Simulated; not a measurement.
# Density of states of HfNBr bilayer

HfNBr bilayer; a = 3.568 Å in the plane. A PBEsol calculation by the program (a plane-wave cutoff of 420 eV and 12 × 12 × 1 k-points). The curves are smoothed (Gaussian, σ = 0.1 eV). Zero is the top of the valence band.

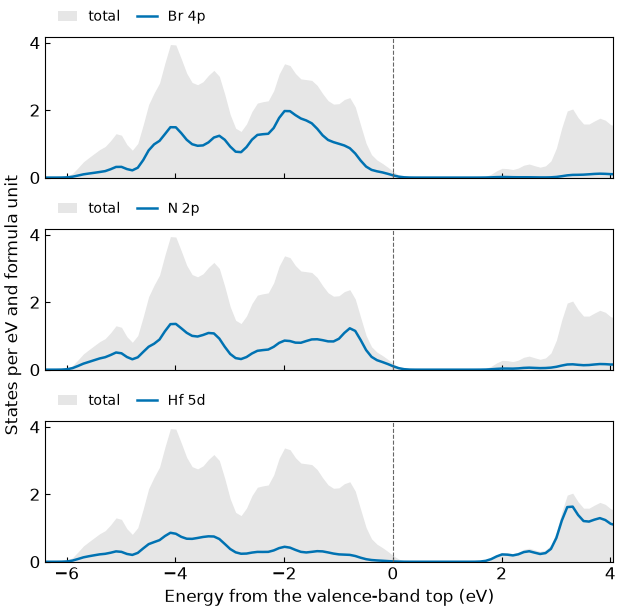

## Read from the plot

1. Which shell makes up most of the top of the valence band?
2. Read off the gap.
3. What are the lowest empty states made of?

## Answers

1. A mix of N 2p (52 %) and Br 4p (37 %), counted over the uppermost 1 eV.
2. About 1.9 eV.
3. Mostly Hf 5d (80 %), counted over 1.5 eV from the edge.

PBEsol as a rule gives too small a gap. Spin–orbit coupling is left out; with Hf it would split and shift some states.

Run time: 38 s on 4 threads of Arm Neoverse V1, shared host (SCF, states at listed k-points and DOS, PBEsol, HfBrN, 12 atoms, k-mesh 12×12×1, cutoff 420 eV).
